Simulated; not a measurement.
# Electron bands of AlGaAs₂ by PBEsol and r²SCAN

AlGaAs₂ in the trigonal space group R3m; a = 4.008 Å and c = 19.631 Å. The same cell and path were run with PBEsol and r²SCAN. Each set has its zero at its own valence-band top.

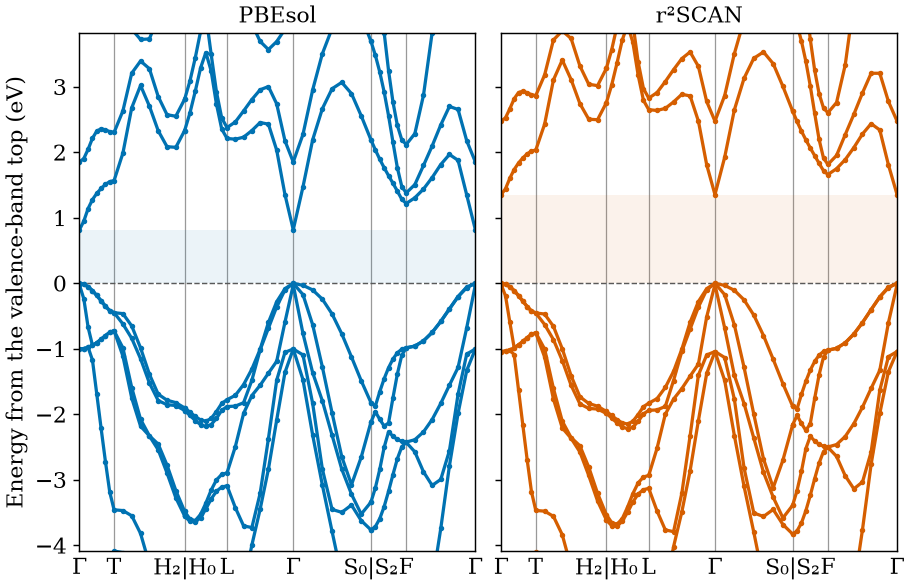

| functional | gap on the path (eV) | smallest vertical gap (eV) | valence top | conduction bottom |
| --- | --- | --- | --- | --- |
| PBEsol | 0.82 | 0.82 | Γ | Γ |
| r²SCAN | 1.35 | 1.35 | Γ | Γ |

r²SCAN gives the widest gap on this path, 1.35 eV, and PBEsol the narrowest, 0.82 eV: 0.53 eV apart. Both band edges stay at the same points. The run leaves out spin–orbit coupling, which splits some of these bands by up to a few tenths of an eV. The run says nothing on whether this crystal structure is the stable one.

Values given without a source come from calculations.

What the underlying runs cost (AlGaAs2, 4 atoms, k-mesh 9×9×9), all on 2 threads of AMD EPYC 9R45 (Zen 5), shared host:

| run | level | cutoff | dense mesh | wall time |
| --- | --- | --- | --- | --- |
| cell relaxation | PBEsol | 420 eV | – | 11 s |
| SCF, dense-mesh levels and bands, from a saved state | PBEsol | 420 eV | 18×18×18 | 17 s |
| SCF | r2SCAN | 500 eV | – | 7.2 s |
| SCF, dense-mesh levels and bands, from a saved state | r2SCAN | 500 eV | 18×18×18 | 28 s |
